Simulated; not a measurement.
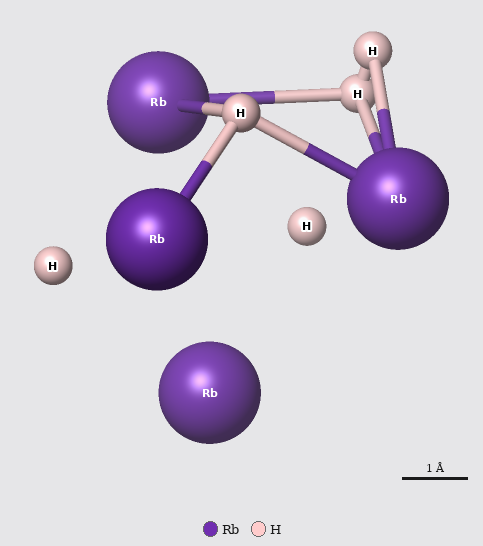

**Figure 1.** The structure as given in the input (ball-and-stick view, seen at a tilt). Sticks mark near contacts.

## Rb4H5: single-point calculation

The run: single-point calculation of Rb4H5, multiplicity 2. Method and program: UKS PBE0-D4/def2-SVP.

The geometry comes from this level: B3LYP-D4/def2-SVPD.

### Input
```yaml
crystal:
  periodic: [false, false, false]
  atoms:
    - {symbol: Rb, position_ang: [1.603706, -1.065962, 0.831577]}
    - {symbol: Rb, position_ang: [0.038545, 0.040866, -3.312877]}
    - {symbol: Rb, position_ang: [-2.237660, 1.052811, 0.454260]}
    - {symbol: Rb, position_ang: [1.399493, 3.156900, -0.397192]}
    - {symbol: H, position_ang: [-1.533676, -1.531331, 2.133697]}
    - {symbol: H, position_ang: [2.801093, 0.507080, -1.666848]}
    - {symbol: H, position_ang: [-1.037319, -1.724864, -0.830157]}
    - {symbol: H, position_ang: [-1.437913, -1.705504, 1.387646]}
    - {symbol: H, position_ang: [0.403722, 1.270004, 1.399895]}
basis:
  gaussian: {orbitals: def2-SVP}
magnetization: {spin_polarized: true, initial_magnetization: 1}
hamiltonian: {xc: pbe0, dispersion: d4}
output: {orbitals: {seedname: orbitals}}
```

Run as:
```bash
dft run in.yaml --threads 4 --pin off --events-out ev --progress --plain --max-ram 3916MiB
```

### Log
```
Functional definition: PBE0
  name "PBE0"
  cite "Adamo & Barone, J. Chem. Phys. 110, 6158 (1999) doi:10.1063/1.478522"
  cite "Perdew, Burke & Ernzerhof, Phys. Rev. Lett. 77, 3865 (1996) doi:10.1103/PhysRevLett.77.3865"
  parent pbe
  parameter a = 0.25
  parameter kappa = 0.804
  parameter beta = 0.06672455060314922
  exchange = (1 - a)*pbe_x(kappa = kappa, mu = beta*pi^2/3) + a*exact_x
  correlation = pbe_c(beta = beta)
1370 factors; their error is unknown
mean field evaluation 1: about -2697.4521 eV, gradient 1.8e1 eV
mean field evaluation 2: about -2696.8942 eV, gradient 1.7e1 eV
mean field evaluation 4: about -2701.1802 eV, gradient 6.4e-1 eV
mean field evaluation 8: about -2701.2320 eV, gradient 7.7e-2 eV
mean field evaluation 16: about -2701.2321 eV, gradient 5.2e-5 eV
mean field -2701.23209307 eV, -99.2684484594 hartree, gradient 5.2e-5 eV, S^2 0.750279; 2 other end points of the search recorded, 0 dependent functions left out
reference -2701.23215839 eV, -99.2684508600 hartree; 21, 20 occupied and 100, 101 virtual orbitals, 1370 factors
Total energy: -2701.65898083 eV, -99.2841362952 hartree
```

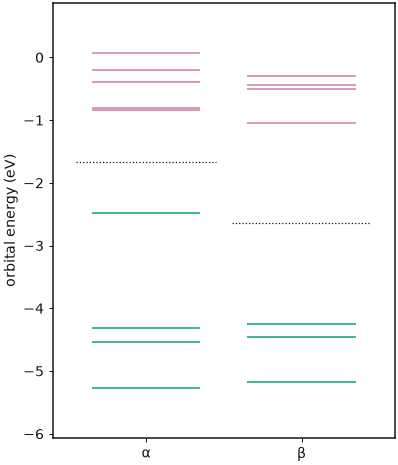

**Figure 2.** Orbital energies near the frontier for α and β spins; the dotted line parts filled from empty levels, and levels within 0.02 eV of each other stand side by side. α: highest filled −2.48 eV, lowest empty −0.84 eV, 1.64 eV apart; β: highest filled −4.25 eV, lowest empty −1.04 eV, 3.21 eV apart.

### Summary

```csv
quantity,value
outcome,converged
total energy,−2701.6590 eV
mean-field energy,−2701.2322 eV
dispersion energy,−0.4268 eV
⟨S²⟩,0.750
SCF solution under orbital rotations,stable
HOMO (either spin),−2.48 eV
LUMO (either spin),−1.04 eV
hardware,"4 threads of Intel Xeon @ 2.50GHz, 31 GiB of memory available, shared host"
wall time,8.5 s (CPU time 32 s)
peak memory,0.53 GiB
```
